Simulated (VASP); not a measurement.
Single-point calculation, with input and output: Ni3Ge (part 1 of 2)

- system: Ni3Ge (Pm-3m, 4 atoms in the cell)
- method: Kohn-Sham DFT of a periodic cell, PBEsol, VASP PAW PBE potentials, recommended, spin-polarised (VASP 6.6.1)

The structure derives from an entry of the Crystallography Open Database. It belongs to a series of runs on one base structure; here: Si -> Ge on all its sites, cell and atoms relaxed.

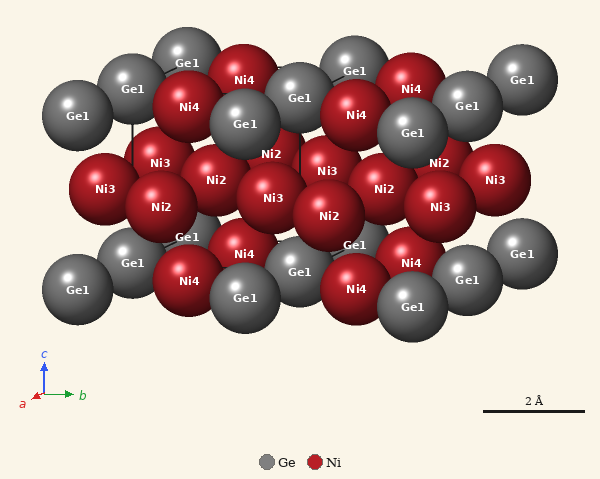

*The input geometry (spheres-only view of the cell of the calculation, repeated 2 × 2 × 1, seen slightly off an axis; atoms are numbered from 1 in the order of the input).*

INCAR
```
PREC = Accurate
ENCUT = 520
EDIFF = 1E-7
ISMEAR = 0
SIGMA = 0.1
LREAL = F
LASPH = T
NELM = 150
ALGO = Fast
ISIF = 2
LWAVE = F
LCHARG = F
ISPIN = 2
MAGMOM = 0 2 2 2
LORBIT = 11
LMAXMIX = 4
GGA = PS
NBANDS = 34
```

KPOINTS
```
regular mesh
0
Gamma
  6 6 6
```

POSCAR
```
Ni3Ge
1.0
    3.5039262557      0.0000000000      0.0000000000
    0.0000000000      3.5039262557      0.0000000000
    0.0000000000      0.0000000000      3.5039262557
Ge Ni
1 3
Direct
    0.0000000000      0.0000000000      0.0000000000
    0.0000000000      0.5000000000      0.5000000000
    0.5000000000      0.0000000000      0.5000000000
    0.5000000000      0.5000000000      0.0000000000
```

Hardware: 1 thread of Intel Xeon (Granite Rapids), 64 GiB of memory available, shared host.

Launch command:
```bash
cat potpaw_PBE.64/Ge_d/POTCAR potpaw_PBE.64/Ni/POTCAR > POTCAR
mpirun -np 1 vasp_std > vasp.out
```

OSZICAR
```
N       E                     dE             d eps       ncg     rms          rms(c)
DAV:   1     0.306739714299E+03    0.30674E+03   -0.19165E+04  3182   0.298E+03
DAV:   2     0.132741006206E+02   -0.29347E+03   -0.27253E+03  2722   0.467E+02
DAV:   3    -0.259970150216E+02   -0.39271E+02   -0.38014E+02  2902   0.149E+02
DAV:   4    -0.271890672234E+02   -0.11921E+01   -0.11892E+01  3084   0.296E+01
DAV:   5    -0.272124983292E+02   -0.23431E-01   -0.23427E-01  3730   0.358E+00    0.229E+01
RMM:   6    -0.277750520721E+02   -0.56255E+00   -0.25341E+01  3556   0.429E+01    0.176E+01
RMM:   7    -0.247991346850E+02    0.29759E+01   -0.51522E+00  3590   0.212E+01    0.454E+00
RMM:   8    -0.247367613990E+02    0.62373E-01   -0.17467E-01  3821   0.320E+00    0.135E+00
RMM:   9    -0.247357603638E+02    0.10010E-02   -0.25809E-02  4108   0.120E+00    0.747E-01
RMM:  10    -0.247336196283E+02    0.21407E-02   -0.49871E-03  4219   0.540E-01    0.273E-01
RMM:  11    -0.247331246839E+02    0.49494E-03   -0.12228E-03  4322   0.259E-01    0.110E-01
RMM:  12    -0.247331368947E+02   -0.12211E-04   -0.29620E-04  4444   0.115E-01    0.487E-02
RMM:  13    -0.247331492642E+02   -0.12369E-04   -0.58812E-05  4652   0.468E-02    0.228E-02
RMM:  14    -0.247331522119E+02   -0.29478E-05   -0.10029E-05  4582   0.184E-02    0.721E-03
RMM:  15    -0.247331526633E+02   -0.45132E-06   -0.17597E-06  4511   0.826E-03    0.252E-03
RMM:  16    -0.247331529018E+02   -0.23853E-06   -0.31286E-07  2920   0.378E-03    0.942E-04
RMM:  17    -0.247331529345E+02   -0.32695E-07   -0.80663E-08  2447   0.239E-03
   1 F= -.24733153E+02 E0= -.24728858E+02  d E =-.859053E-02  mag=    -0.0000
```

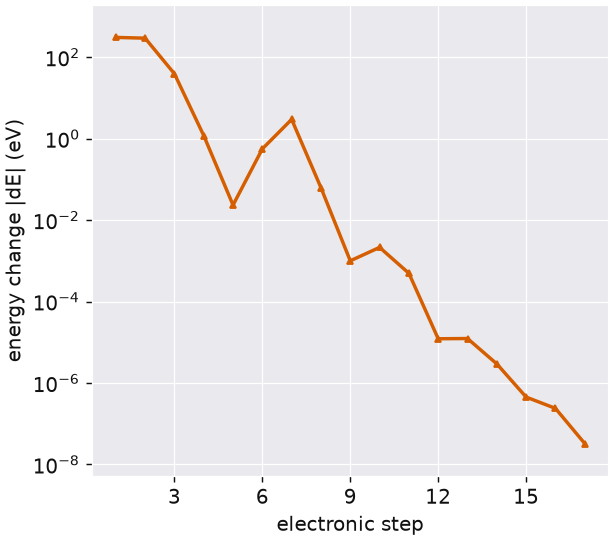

*Convergence of the self-consistent field: energy change |dE| against the electronic step.*

It takes 17 electronic steps. The density is held fixed in the first few steps, and dE rises again when its update begins.

Parts of OUTCAR
```
PREC = Accurate
   ENCUT = 520
   EDIFF = 1E-7
   ISMEAR = 0
   LREAL = F
   LASPH = T
   NELM = 150
   ISIF = 2
   ISPIN = 2
   LORBIT = 11
   GGA = PS

 ion  position               nearest neighbor table
   1  0.000  0.000  0.000-   2 2.48   3 2.48   4 2.48   2 2.48   3 2.48   2 2.48   4 2.48   2 2.48
                             3 2.48   4 2.48   3 2.48   4 2.48
   2  0.000  0.500  0.500-   1 2.48   3 2.48   4 2.48   1 2.48   4 2.48   1 2.48   3 2.48   1 2.48
                             3 2.48   4 2.48   4 2.48   3 2.48
   3  0.500  0.000  0.500-   1 2.48   2 2.48   4 2.48   1 2.48   4 2.48   2 2.48   4 2.48   4 2.48
                             1 2.48   2 2.48   1 2.48   2 2.48
   4  0.500  0.500  0.000-   1 2.48   2 2.48   3 2.48   2 2.48   3 2.48   1 2.48   3 2.48   3 2.48
                             1 2.48   2 2.48   2 2.48   1 2.48

  LATTYP: Found a simple cubic cell.
 ALAT       =     3.5039262557

  Lattice vectors:

 A1 = (   3.5039262557,   0.0000000000,   0.0000000000)
 A2 = (   0.0000000000,   3.5039262557,   0.0000000000)
 A3 = (   0.0000000000,   0.0000000000,   3.5039262557)

Analysis of symmetry for initial positions (statically):
=====================================================================
 Subroutine PRICEL returns:
 Original cell was already a primitive cell.

 Routine SETGRP: Setting up the symmetry group for a
 simple cubic supercell.

 Subroutine GETGRP returns: Found 48 space group operations
 (whereof 48 operations were pure point group operations)
 out of a pool of 48 trial point group operations.

The static configuration has the point symmetry O_h .

Analysis of symmetry for dynamics (positions and initial velocities):
=====================================================================
 Subroutine PRICEL returns:
 Original cell was already a primitive cell.

 Routine SETGRP: Setting up the symmetry group for a
 simple cubic supercell.

 Subroutine GETGRP returns: Found 48 space group operations
 (whereof 48 operations were pure point group operations)
 out of a pool of 48 trial point group operations.

The dynamic configuration has the point symmetry O_h .

Analysis of structural, dynamic, and magnetic symmetry:
=====================================================================
 Subroutine PRICEL returns:
 Original cell was already a primitive cell.

 Routine SETGRP: Setting up the symmetry group for a
 simple cubic supercell.

 Subroutine GETGRP returns: Found 48 space group operations
 (whereof 48 operations were pure point group operations)
 out of a pool of 48 trial point group operations.

The overall configuration has the point symmetry O_h .

 Subroutine INISYM returns: Found 48 space group operations
 (whereof 48 operations are pure point group operations),
 and found     1 'primitive' translations

----------------------------------------------------------------------------------------

                                     Primitive cell

  volume of cell :      43.0195

  direct lattice vectors                    reciprocal lattice vectors
     3.503926256  0.000000000  0.000000000     0.285394134  0.000000000  0.000000000
     0.000000000  3.503926256  0.000000000     0.000000000  0.285394134  0.000000000
     0.000000000  0.000000000  3.503926256     0.000000000  0.000000000  0.285394134

  length of vectors
     3.503926256  3.503926256  3.503926256     0.285394134  0.285394134  0.285394134

  position of ions in fractional coordinates (direct lattice)
     0.000000000  0.000000000  0.000000000
     0.000000000  0.500000000  0.500000000
     0.500000000  0.000000000  0.500000000
     0.500000000  0.500000000  0.000000000

  ion indices of the primitive-cell ions
   primitive index   ion index
                 1           1
                 2           2
                 3           3
                 4           4

----------------------------------------------------------------------------------------

 KPOINTS: regular mesh

Automatic generation of k-mesh.
 Grid dimensions read from file:
 generate k-points for:    6    6    6

 Generating k-lattice:

  Cartesian coordinates                     Fractional coordinates (reciprocal lattice)
     0.047565689  0.000000000  0.000000000     0.166666667  0.000000000  0.000000000
     0.000000000  0.047565689  0.000000000     0.000000000  0.166666667  0.000000000
     0.000000000  0.000000000  0.047565689     0.000000000  0.000000000  0.166666667

  Length of vectors
     0.047565689  0.047565689  0.047565689

  Shift w.r.t. Gamma in fractional coordinates (k-lattice)
     0.000000000  0.000000000  0.000000000

 Subroutine IBZKPT returns following result:
 ===========================================

 Found     20 irreducible k-points:

 Following reciprocal coordinates:
            Coordinates               Weight
  0.000000  0.000000  0.000000      1.000000
  0.166667  0.000000  0.000000      6.000000
  0.333333  0.000000  0.000000      6.000000
  0.500000  0.000000  0.000000      3.000000
  0.166667  0.166667  0.000000     12.000000
  0.333333  0.166667  0.000000     24.000000
  0.500000  0.166667  0.000000     12.000000
  0.333333  0.333333  0.000000     12.000000
  0.500000  0.333333  0.000000     12.000000
  0.500000  0.500000  0.000000      3.000000
  0.166667  0.166667  0.166667      8.000000
  0.333333  0.166667  0.166667     24.000000
  0.500000  0.166667  0.166667     12.000000
  0.333333  0.333333  0.166667     24.000000
  0.500000  0.333333  0.166667     24.000000
  0.500000  0.500000  0.166667      6.000000
  0.333333  0.333333  0.333333      8.000000
  0.500000  0.333333  0.333333     12.000000
  0.500000  0.500000  0.333333      6.000000
  0.500000  0.500000  0.500000      1.000000
   k-points           NKPTS =     20   k-points in BZ     NKDIM =     20   number of bands    NBANDS=     34
   number of dos      NEDOS =    301   number of ions     NIONS =      4
   total plane-waves  NPLWV =  21952
   dimension x,y,z NGX =    28 NGY =   28 NGZ =   28
   dimension x,y,z NGXF=    56 NGYF=   56 NGZF=   56
   ions per type =               1   3
   NGX,Y,Z   is equivalent  to a cutoff of  13.28, 13.28, 13.28 a.u.
   NGXF,Y,Z  is equivalent  to a cutoff of  26.57, 26.57, 26.57 a.u.
 SYSTEM =  unknown system
   PREC   = accura    normal or accurate (medium, high low for compatibility)
   ISTART =      0    job   : 0-new  1-cont  2-samecut
   ICHARG =      2    charge: 1-file 2-atom 10-const
   ISPIN  =      2    spin polarized calculation?
   LNONCOLLINEAR =      F non collinear calculations
   LSORBIT =      F    spin-orbit coupling
   LASPH  =      T    aspherical Exc in radial PAW
   ENCUT  =  520.0 eV  38.22 Ry    6.18 a.u.   6.51  6.51  6.51*2*pi/ulx,y,z
   NELM   =    150;   NELMIN=  2; NELMDL= -5     # of ELM steps
   EDIFF  = 0.1E-06   stopping-criterion for ELM
   LREAL  =      F    real-space projection
   EDIFFG = 0.1E-05   stopping-criterion for IOM
   NSW    =      0    number of steps for IOM
   IBRION =     -1    ionic relax: 0-MD 1-quasi-New 2-CG
   NFREE  =      0    steps in history (QN), initial steepest desc. (CG)
   ISIF   =      2    stress and relaxation
   ISYM   =      2    0-nonsym 1-usesym 2-fastsym
   POTIM  = 0.5000    time-step for ionic-motion
   TEBEG  =    0.0;   TEEND  =   0.0 temperature during run
   PSTRESS=    0.0 pullay stress
   NELECT =      44.0000    total number of electrons
   NUPDOWN=      -1.0000    fix difference up-down
   EMIN   =  10.00;   EMAX   =-10.00  energy-range for DOS
   EFERMI =   0.00;   METHOD = LEGACY
   ISMEAR =     0;   SIGMA  =   0.10  broadening in eV -4-tet -1-fermi 0-gaus
   EFERMI_NEDOS =   21; number of points for ismear=-14 and -15
   IALGO  =     68    algorithm
   IMIX   =      4    mixing-type and parameters
     AMIX     =   0.40;   BMIX     =  1.00
     AMIX_MAG =   1.60;   BMIX_MAG =  1.00
  volume/ion in A,a.u.               =      10.75        72.58
  Fermi-wavevector in a.u.,A,eV,Ry     =   1.649443  3.116996 37.016877  2.720664
  Thomas-Fermi vector in A             =   2.738562
   LORBIT       =     11    0 simple, 1 ext, 2 COOP (PROOUT), +10 PAW based schemes
   GGA     = PS    functional components
   LHFCALC =     F    Hartree Fock is set to
   AEXX    =    0.0000 exact exchange contribution
   IVDW    =     0    specifies the selected vdW correction
   LEPSILON=     F    determine dielectric tensor
   LRPA    =     F    only Hartree local field effects (RPA)
 spin polarized calculation
 RMM-DIIS sequential band-by-band and
 Gauss-broadening in eV      SIGMA  =   0.10
  energy-cutoff  :      520.00
  volume of cell :       43.02
 maximum number of plane-waves:      1189
 NGX is ok and might be reduce to    28
   NGX = 13   NGY = 13   NGZ = 13

 number of electron      43.9999966 magnetization       0.0000931

 number of electron      43.9999966 magnetization      -0.0000746

 Free energy of the ion-electron system (eV)
  ---------------------------------------------------
  ext. energy  EPLUGINS =         0.00000000
  ---------------------------------------------------
  free energy    TOTEN  =       -24.73315293 eV

  energy without entropy =      -24.72456240  energy(sigma->0) =      -24.72885767

 E-fermi :  10.5440     XC(G=0): -13.7851     alpha+bet :-17.9718

 val. band max:       10.5152712808   @ k =   0.5000   0.5000   0.3333
 cond. band min:      10.5643290649   @ k =   0.0000   0.0000   0.0000
 fundamental gap:      0.0490577841
 Fermi energy:        10.5440236519

 spin component 1

 k-point     1 :       0.0000    0.0000    0.0000
  band No.  band energies     occupation
      1     -14.0671      1.00000
      2     -14.0671      1.00000
      3     -14.0509      1.00000
      4     -14.0509      1.00000
      5     -14.0509      1.00000
      6      -2.2148      1.00000
      7       5.5233      1.00000
      8       6.5975      1.00000
      9       6.5975      1.00000
     10       7.0250      1.00000
     11       7.0250      1.00000
     12       7.0250      1.00000
     13       9.0290      1.00000
     14       9.0290      1.00000
     15       9.0290      1.00000
     16       9.5277      1.00000
     17       9.5277      1.00000
     18       9.5277      1.00000
     19       9.9327      1.00000
     20       9.9327      1.00000
     21      10.2373      0.99999
     22      10.5644      0.38676
     23      10.5644      0.38676
     24      10.5644      0.38676
     25      14.7008      0.00000
     26      17.5562      0.00000
     27      17.5562      0.00000
     28      21.2333      0.00000
     29      21.2333      0.00000
     30      21.2333      0.00000
     31      24.2010      0.00000
     32      24.2010      0.00000
     33      24.2010      0.00000
     34      27.0922      0.00000

 k-point     2 :       0.1667    0.0000    0.0000
  band No.  band energies     occupation
      1     -14.0658      1.00000
      2     -14.0598      1.00000
      3     -14.0510      1.00000
      4     -14.0510      1.00000
      5     -14.0505      1.00000
      6      -1.8968      1.00000
      7       5.4131      1.00000
      8       6.1395      1.00000
      9       6.8149      1.00000
     10       6.9668      1.00000
     11       6.9668      1.00000
     12       7.1021      1.00000
     13       8.4978      1.00000
     14       8.4978      1.00000
     15       8.8294      1.00000
     16       8.9384      1.00000
     17       9.7423      1.00000
     18       9.7423      1.00000
     19       9.8621      1.00000
     20       9.9272      1.00000
     21      10.1043      1.00000
     22      10.5647      0.38489
     23      11.2276      0.00000
     24      11.2276      0.00000
     25      15.3118      0.00000
     26      17.5307      0.00000
     27      18.7081      0.00000
     28      20.3683      0.00000
     29      20.3683      0.00000
     30      20.5238      0.00000
     31      23.1090      0.00000
     32      23.6300      0.00000
     33      23.6300      0.00000
     34      27.1123      0.00000
```

Run time: the PBEsol single point behind this (4 atoms in its input) took 50 s on one MPI rank of Intel Xeon 6975P-C (Granite Rapids). The machine was shared with other jobs.
